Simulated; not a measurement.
# Structure of AlCuCl₄

AlCuCl₄, tetragonal, space group P4̄2c (No. 112), a = 5.157 Å and c = 9.847 Å. This is the relaxed structure, by LDA.

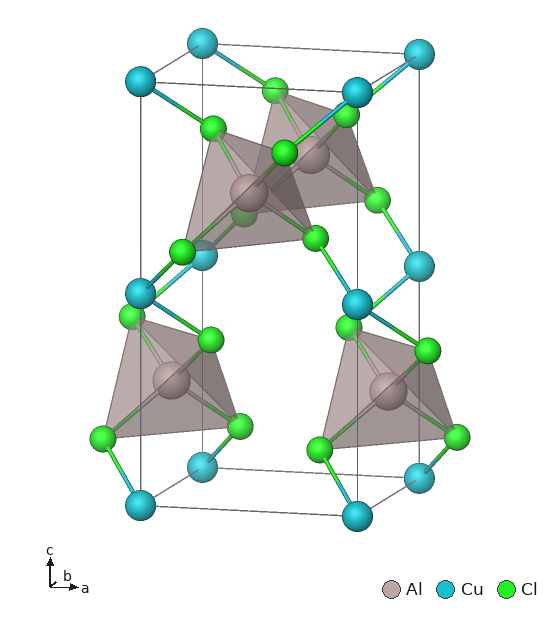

The Al atoms sit inside the shaded polyhedra. The frame is the conventional cell. Atoms beyond the cell are drawn where they complete the neighbours of those inside.

Each Al has four Cl neighbours, 2.14 Å away, at the corners of a tetrahedron. Each Cu has four Cl neighbours, 2.25 Å away, at the corners of a tetrahedron. No two AlCl₄ tetrahedra have an atom in common. No two CuCl₄ tetrahedra have an atom in common. Each Cl is bound to one Al and one Cu. The bonds link all atoms into one three-dimensional net.

With 2 formula units in a cell of 261.9 Å³ the density is 2.95 g/cm³. Whether AlCuCl₄ takes this structure at room conditions isn't tested here.

The run (cell relaxation, LDA, AlCuCl4, 12 atoms, k-mesh 5×5×3, cutoff 420 eV) took 60 s on 2 threads of Arm Neoverse V2, shared host.
